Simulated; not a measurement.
# Run report: InSe, single-point calculation

InSe (8 atoms in the cell), computed with DFT, PBEsol, plane waves, PAW, no spin polarisation.

The structure derives from an entry of the Crystallography Open Database. Some settings of this run were made unusual or wrong on purpose.

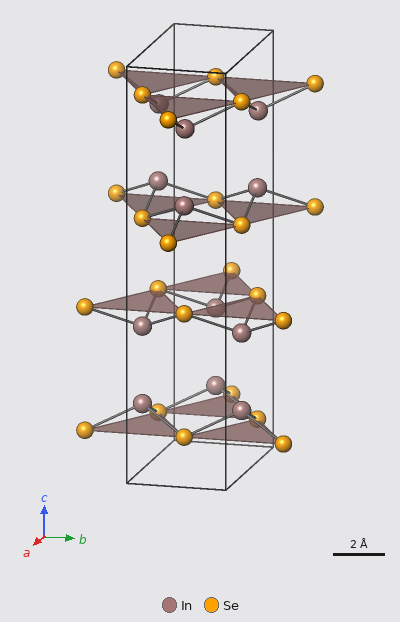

Figure 1. The input geometry (polyhedral view of the cell 2 times as large as that of the calculation, set on its symmetry axes, seen slightly off an axis; polyhedra are completed across the faces of the cell).

Input
```yaml
crystal:
  lattice:
    - [4.0499987506, 0.0, 0.0]
    - [-2.0249993753, 3.5074018033, 0.0]
    - [0.0, 0.0, 16.93]
  atoms:
    - { symbol: In, position: [0.368642011, 0.6843210055, 0.1599129659] }
    - { symbol: In, position: [0.6666666667, 0.3333333333, 0.657] }
    - { symbol: In, position: [0.3333333333, 0.6666666667, 0.343] }
    - { symbol: In, position: [0.6666666667, 0.3333333333, 0.843] }
    - { symbol: Se, position: [0.3333333333, 0.6666666667, 0.602] }
    - { symbol: Se, position: [0.6666666667, 0.3333333333, 0.102] }
    - { symbol: Se, position: [0.3333333333, 0.6666666667, 0.898] }
    - { symbol: Se, position: [0.6666666667, 0.3333333333, 0.398] }
basis:
  ecutwfc: 420
kpoints:
  mp_grid: { grid: [12, 12, 4] }
hamiltonian:
  xc: pbesol
scf:
  occupations: { method: gaussian, width: 5.0 }
  max_iter: 60
output:
  forces: true
  eigenvalues: true
  stress: true
```

Hardware: 2 threads of Intel Xeon (Granite Rapids), 32 GiB of memory available, shared host.

Launched with:
```bash
dft run input.yaml --threads 2 --pin off --max-ram 5120MiB --backend cpu --events-out ev --progress --plain --runs-dir out
```

What the program printed
```
band count auto-derived: 148 (N_el = 116.0; filled up to band 58; 70 by the electrons, moments and atoms)
Engine: dft, x86_64-unknown-linux-gnu
Pseudopotentials: kind: paw
Pseudopotential: In, paw, valence charge 13, recommended cutoff 420 eV (normal), In.paw
Pseudopotential: Se, paw, valence charge 16, recommended cutoff 420 eV (normal), Se.paw
Functional definition: PBEsol
  exchange = pbesol_x
  correlation = pbesol_c
Crystal: 8 atoms, lattice volume = 240.490 Å³
Basis set: ecut = 420 eV, 4701 PW (Γ), exchange–correlation on 60×60×240 points (8 copies of the dense FFT grid, shifted against one another)
Bands: 148, of which v1, the nominal top of the filled ones, is band 58 counted from 1 (57 counted from 0)
Symmetry: 2 space group operations
Space group: Cm (ITA 8), of the structure as read, at distance tolerance 6.2e-5 Å
k-points: 164 of 576 (time reversal used)
Non-local potential: In, projectors of the file, l = 0: 2, l = 1: 2, l = 2: 2, l = 3: 2
Non-local potential: Se, projectors of the file, l = 0: 2, l = 1: 2, l = 2: 3, l = 3: 1
PAW form: soft (Blöchl's): semilocal exchange-correlation on the pseudo side does not see the compensation charge
PAW frozen core: In, regenerated for the run's functional, and the local potential with it (the file was generated under x = pbe(κ = 0.804, μ = 0.2195149727645171), c = pbe(β = 0.06672455060314922))
PAW frozen core: Se, regenerated for the run's functional, and the local potential with it (the file was generated under x = pbe(κ = 0.804, μ = 0.2195149727645171), c = pbe(β = 0.06672455060314922))
PAW one-centre angular grid: In, 590 points (default); XC on 64 Gauss nodes
PAW one-centre angular grid: Se, 590 points (default); XC on 64 Gauss nodes
Initial density: superposition of atomic densities (neutral atoms: chi_scale 0, normalization atom), corrected by the library's trained network
Initial wavefunctions: pseudopotential atomic-orbital guess
Functional: x = pbesol(κ = 0.804, μ = 0.12345679012345678), c = pbesol(β = 0.046)
SCF iter   1: F=—  HF=-43820.538286 eV  |F-HF|=—  |Δ(HF+E_count)|=         —  Δρ=2.12e-2  dr2=2.33e0  ethr=1.77e-3  ⟨swp⟩=9.6  Hψ=164963  notcnv=0
preconditioner: auto → LDOS  [metal: Δε(μ)=0.030 eV  Ē_g=25.520 eV  σ=5.000 eV  W_gap=0.00  n_scr=66 (ndim 8)  ℏωp=20.9 eV  f_vac=0.138  D(μ)=3.78/eV (n_scr^D=8)  β→1.0]
SCF iter   2: F=—  HF=-43820.001948 eV  |F-HF|=—  |Δ(HF+E_count)|=   5.36e-1  Δρ=6.18e-3  dr2=1.17e-1  ethr=1.77e-3  ⟨swp⟩=1.2  Hψ=29480  notcnv=0
SCF iter   3: F=—  HF=-43820.005814 eV  |F-HF|=—  |Δ(HF+E_count)|=   3.87e-3  Δρ=4.01e-3  dr2=5.38e-2  ethr=1.01e-4  ⟨swp⟩=2.1  Hψ=34763  notcnv=0
SCF iter   4: F=—  HF=-43819.983552 eV  |F-HF|=—  |Δ(HF+E_count)|=   2.23e-2  Δρ=7.39e-4  dr2=1.66e-3  ethr=4.64e-5  ⟨swp⟩=2.9  Hψ=39362  notcnv=0
SCF iter   5: F=—  HF=-43819.983523 eV  |F-HF|=—  |Δ(HF+E_count)|=   2.88e-5  Δρ=2.69e-4  dr2=4.27e-4  ethr=1.43e-6  ⟨swp⟩=2.2  Hψ=31994  notcnv=0
SCF iter   6: F=—  HF=-43819.983434 eV  |F-HF|=—  |Δ(HF+E_count)|=   8.96e-5  Δρ=5.63e-5  dr2=7.83e-6  ethr=3.68e-7  ⟨swp⟩=2.3  Hψ=28401  notcnv=0
SCF iter   7: F=—  HF=-43819.983470 eV  |F-HF|=—  |Δ(HF+E_count)|=   3.60e-5  Δρ=1.17e-5  dr2=2.96e-7  ethr=6.75e-9  ⟨swp⟩=2.0  Hψ=34687  notcnv=0
SCF iter   8: F=-43819.983470 eV  HF=-43819.983470 eV  |F-HF|=2.86e-8  |Δ(HF+E_count)|=   3.75e-8  Δρ=3.95e-6  dr2=3.57e-8  ethr=8.62e-11  ⟨swp⟩=10.0  Hψ=108586  notcnv=0
SCF 1 converged in 8 iterations: F = -43819.983470 eV  dr2 = 3.57e-8
  greatest PAW one-centre occupation: 1.000 electrons in one spin orbital (limit 2), on the Se atom at site 5 (counted from 0), in its partial waves of l = 2
SCF converged after 8 iterations
Free energy (F): -43819.983470 eV
Harris-Foulkes:  -43819.983470 eV  (|F-HF|=2.86e-8)
Internal energy: -43773.869700 eV  (E = F + TS)
E sigma→0 (E₀):  -43796.926585 eV
Entropy (-TS):   -46.113770 eV (-5764.221 meV/atom)
Fermi energy:    6.995287 eV
--- Per-component energies (eV) ---
  E_band       = -1909.017982
  E_kinetic    = 1469.183540
  E_local      = -16581.217184  (includes V_loc(G=0)·N_el)
  E_nonlocal   = -892.203024
  E_hartree    = 7613.244835
  E_xc         = -1266.622715
  E_vxc        = -790.674381  (∫ρ·V_xc dr)
  E_paw        = -23807.614870  (= ΣΔE_a)
  E_vpaw       = -340.609743  (= ΣTr[D̂ρ^β])
  E_aug_tail   = -0.002261  (compensation charges beyond the density's cutoff)
  E_ewald      = -10313.615431
  E_core_change = 4.977412  (= ΣΔE_core)
  E_smearing   = -46.113770  (= −TS)
  E_closure    = 0.000000  (closes the sum)
  Σ components = -43819.983470   (vs F -43819.983470, Δ=0.00e0)
--- Forces (eV/Å), atoms counted from 1 ---
  atom   1  In    -0.68722531    -0.39676972     2.17229904
  atom   2  In    -0.00000047    -0.00000027     2.19031205
  atom   3  In    -0.01271213    -0.00733935    -2.13896742
  atom   4  In    -0.00003651    -0.00002108    -2.18969942
  atom   5  Se    -0.00000062    -0.00000036    -2.44850252
  atom   6  Se     0.69898778     0.40356079    -2.48661266
  atom   7  Se    -0.00017647    -0.00010189     2.44985259
  atom   8  Se     0.00116373     0.00067188     2.45129830
  max |Σ_I F_I| component: 2.00e-5 eV/Å
--- Stress (GPa, compression-positive) ---
       20.085813      -0.815750      -0.479046
       -0.815750      21.027760      -0.276577
       -0.479046      -0.276577       8.436070
  P = ⅓ Tr σ = 16.5165 GPa (165.165 kbar)
--- Band table (eV; the first three rows and the last of 164) ---
  k-point 0: bands = ["-41.7121", "-41.7121", "-41.7117", "-41.7117", "-41.7112", "-41.7112", "-41.6901", "-41.6893", "-41.6796", "-41.6796", "-41.6793", "-41.6793", "-41.6787", "-41.6787", "-41.6689", "-41.6687", "-41.6680", "-41.6646", "-41.6534", "-41.6477", "-8.1554", "-8.1183", "-8.0996", "-8.0544", "-7.7082", "-7.7025", "-7.7025", "-7.6991", "-7.6811", "-7.6811", "-7.6799", "-7.5835", "-7.4918", "-7.4908", "-7.4908", "-7.4882", "-7.4194", "-7.4194", "-7.4153", "-7.4012", "-7.1186", "-7.0157", "-6.8922", "-6.7889", "1.1284", "1.4875", "2.5473", "3.2597", "4.4714", "4.5625", "4.5778", "4.6190", "4.6280", "4.6743", "4.6873", "4.8737", "5.4829", "6.6047", "6.7412", "7.3935", "8.2633", "8.6170", "10.8387", "10.9629", "11.0363", "11.1465", "11.5326", "11.6288", "11.7426", "11.9338", "12.0201", "12.5358", "13.1439", "13.7651", "14.7247", "14.8693", "15.3730", "15.4377", "15.5461", "15.9980", "16.0773", "16.1405", "16.3466", "16.3719", "16.4742", "16.8358", "17.4232", "17.4713", "17.8098", "17.8985", "18.1295", "18.1677", "18.6403", "19.2180", "19.2761", "19.7351", "19.8430", "19.9994", "20.1505", "20.1903", "20.8484", "21.1125", "21.1942", "21.5198", "21.6769", "21.7044", "22.9173", "22.9566", "23.0636", "23.2383", "23.8541", "23.8841", "24.9132", "25.0682", "25.4597", "25.4921", "25.5106", "25.5719", "25.6562", "26.7500", "27.5452", "27.8839", "28.0247", "28.4586", "28.7365", "28.7576", "30.3779", "30.4926", "30.5661", "30.6411", "30.6789", "30.8245", "30.8851", "31.0433", "31.1330", "31.3711", "31.4704", "31.9931", "32.0235", "32.0833", "32.1758", "32.2300", "32.2670", "32.3913", "32.4171", "32.8008", "32.9217", "32.9963"]
  k-point 1: bands = ["-41.7121", "-41.7121", "-41.7117", "-41.7117", "-41.7112", "-41.7112", "-41.6901", "-41.6893", "-41.6796", "-41.6796", "-41.6793", "-41.6793", "-41.6787", "-41.6787", "-41.6689", "-41.6687", "-41.6680", "-41.6646", "-41.6534", "-41.6477", "-8.1524", "-8.1291", "-8.0876", "-8.0588", "-7.7082", "-7.7025", "-7.7025", "-7.6991", "-7.6811", "-7.6811", "-7.6799", "-7.5836", "-7.4918", "-7.4908", "-7.4908", "-7.4882", "-7.4194", "-7.4194", "-7.4154", "-7.4012", "-7.1079", "-7.0385", "-6.8695", "-6.7995", "1.1663", "1.4183", "2.6609", "3.1548", "4.4725", "4.5641", "4.5714", "4.6150", "4.6368", "4.6768", "4.6838", "4.8733", "5.6055", "6.2864", "7.0027", "7.3549", "8.3098", "8.5607", "10.8492", "10.9755", "11.0155", "11.1231", "11.5655", "11.6540", "11.7198", "11.9190", "12.0872", "12.4510", "13.2204", "13.6496", "14.7876", "14.8741", "15.4253", "15.4890", "15.5728", "15.8476", "15.8708", "15.9337", "16.5072", "16.6649", "16.7450", "16.8977", "17.5233", "17.5263", "17.5777", "17.5891", "18.1369", "18.1375", "18.5458", "18.8905", "19.3191", "19.3778", "20.1245", "20.5284", "20.5292", "20.5735", "20.5939", "20.9090", "21.1163", "21.1637", "21.9975", "22.0438", "22.5698", "22.6930", "22.6986", "23.6996", "23.7345", "24.4716", "24.5099", "24.5492", "24.5890", "25.5777", "25.8180", "26.2512", "26.2630", "26.7040", "27.5055", "27.5542", "27.9050", "28.5205", "29.3947", "29.4388", "29.5588", "29.6238", "30.0241", "30.8252", "30.8684", "31.0460", "31.1012", "31.1632", "31.2236", "31.4027", "31.4232", "31.6981", "31.7797", "31.9615", "31.9631", "32.2732", "32.2951", "32.3875", "32.4219", "32.9480", "32.9854", "33.0296"]
  k-point 2: bands = ["-41.7121", "-41.7121", "-41.7117", "-41.7117", "-41.7112", "-41.7112", "-41.6901", "-41.6893", "-41.6796", "-41.6796", "-41.6793", "-41.6793", "-41.6787", "-41.6787", "-41.6689", "-41.6687", "-41.6680", "-41.6646", "-41.6534", "-41.6477", "-8.1456", "-8.1403", "-8.0730", "-8.0690", "-7.7082", "-7.7025", "-7.7025", "-7.6991", "-7.6811", "-7.6811", "-7.6799", "-7.5836", "-7.4918", "-7.4908", "-7.4908", "-7.4882", "-7.4194", "-7.4194", "-7.4154", "-7.4012", "-7.0825", "-7.0733", "-6.8365", "-6.8230", "1.2444", "1.3122", "2.9077", "2.9145", "4.4737", "4.5660", "4.5660", "4.6111", "4.6458", "4.6790", "4.6791", "4.8729", "5.8933", "5.9248", "7.2085", "7.2490", "8.4289", "8.4320", "10.8622", "10.9926", "10.9929", "11.0960", "11.6136", "11.6810", "11.6810", "11.9016", "12.2384", "12.2827", "13.4036", "13.4336", "14.8494", "14.8730", "15.5430", "15.6273", "15.6374", "15.6413", "15.6793", "15.7482", "16.8080", "16.8190", "17.0624", "17.1184", "17.1279", "17.2047", "17.7752", "17.8343", "17.8485", "17.8678", "18.4579", "18.5001", "19.8013", "19.8378", "19.8479", "19.9244", "20.5193", "20.5685", "21.2738", "21.2970", "21.3005", "21.3501", "21.6476", "21.6855", "22.4195", "22.4335", "23.4271", "23.4619", "23.4887", "23.5333", "24.6848", "24.7232", "25.5205", "25.5808", "25.5912", "25.6140", "26.5274", "26.6061", "28.2281", "28.2739", "28.2903", "28.3074", "28.4788", "28.5265", "29.8247", "29.8806", "30.6192", "30.6903", "30.7368", "30.8144", "30.8313", "30.8950", "31.0544", "31.1628", "31.7700", "31.7738", "31.7997", "31.8232", "32.2908", "32.3321", "32.3348", "32.3494", "32.3867", "32.4346", "33.0492", "33.0693"]
  k-point 163: bands = ["-41.7121", "-41.7119", "-41.7118", "-41.7116", "-41.7112", "-41.7110", "-41.6899", "-41.6893", "-41.6797", "-41.6796", "-41.6794", "-41.6793", "-41.6788", "-41.6787", "-41.6688", "-41.6686", "-41.6679", "-41.6646", "-41.6534", "-41.6476", "-8.4298", "-8.4240", "-8.4074", "-8.3591", "-7.6501", "-7.6283", "-7.5992", "-7.5931", "-7.5904", "-7.5852", "-7.5238", "-7.5233", "-7.4797", "-7.4707", "-7.4663", "-7.4597", "-7.4178", "-7.4049", "-7.3477", "-7.3219", "-5.9417", "-5.9293", "-5.8583", "-5.8513", "-0.1352", "-0.0451", "0.2599", "0.5001", "3.2831", "3.3586", "3.4222", "3.4305", "3.6087", "3.6201", "4.0484", "4.0547", "5.7085", "5.7096", "8.0967", "8.1897", "8.2884", "8.3131", "10.0249", "10.0821", "10.8239", "10.9919", "12.1507", "12.2202", "13.3188", "13.3766", "13.8907", "13.9075", "14.0102", "14.0354", "14.6834", "14.7707", "15.3908", "15.4194", "16.4924", "16.5443", "17.2599", "17.3603", "17.9937", "18.0608", "18.4412", "18.4958", "18.9195", "18.9309", "18.9353", "19.0112", "19.1139", "19.1646", "19.4904", "19.5557", "20.1254", "20.1435", "20.2447", "20.2989", "20.4624", "20.5570", "22.7623", "22.7931", "23.4134", "23.4518", "23.9243", "23.9361", "24.5536", "24.5678", "25.1071", "25.1355", "25.1530", "25.1657", "25.8757", "25.8858", "26.0218", "26.1567", "26.1834", "26.2497", "26.3603", "26.4485", "26.7729", "26.8241", "27.2792", "27.2938", "27.5653", "27.6394", "27.7072", "27.8013", "27.9760", "28.0912", "28.2901", "28.3918", "28.8247", "28.8992", "29.7387", "29.8446", "30.0139", "30.0771", "30.7702", "30.8219", "30.9550", "31.0347", "31.2652", "31.3000", "31.7536", "31.7829", "32.2085", "32.2327"]
```

Outcome

- outcome: converged
- space group (tolerance 0.01 Å): Cm (8)
- electrons treated: 116
- free energy: −43819.9835 eV
- Fermi energy: 6.995 eV
- gap on the k-point mesh: none (metallic)
- pressure: 16.52 GPa
- largest force (length of the vector): 2.614 eV/Å
- wall time: 2.5 min (CPU time 5 min)
- peak memory: 4.2 GiB

What went wrong

A setting was made wrong on purpose: a smearing of electronvolts (`scf.occupations`). So wide a smearing fills empty bands and washes out gaps and moments. The program still converged, but the numbers can't be taken as results for the intended system.
